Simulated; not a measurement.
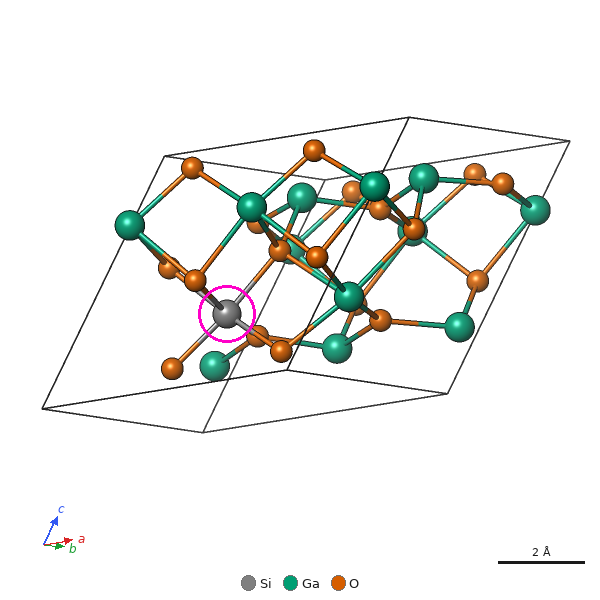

We look at a ball-and-stick model of the crystal from a general direction. The parallelepiped is the supercell. The host is Ga2O3, in a cell of 20 sites, and the cell is neutral. A ring marks the defect's site.

Q: What imperfection does the supercell contain?

A: Silicon on a gallium site (a substitutional impurity). It is bonded to six O in a distorted octahedral arrangement at about 1.8 to 1.9 Å.

Run with DFT PBE, scalar-relativistic, plane waves, PAW and these settings: 420 eV cutoff, k-point mesh 2×2×2, Gaussian smearing of 0.01 eV, collinear spins.

Q: Is a magnetic moment found?

A: No net moment in this solution; with an odd number of electrons that comes from partly filled bands.

The atoms were relaxed in the host's cell with DFT PBE, scalar-relativistic, plane waves, PAW.

Timing: the PBE relaxation behind this (20 atoms in its input) took 1.9 min of wall time on 4 threads of AMD EPYC (Zen 3), with a peak memory of 0.83 GiB. The machine was shared, so the time is rough. The program was a development build.
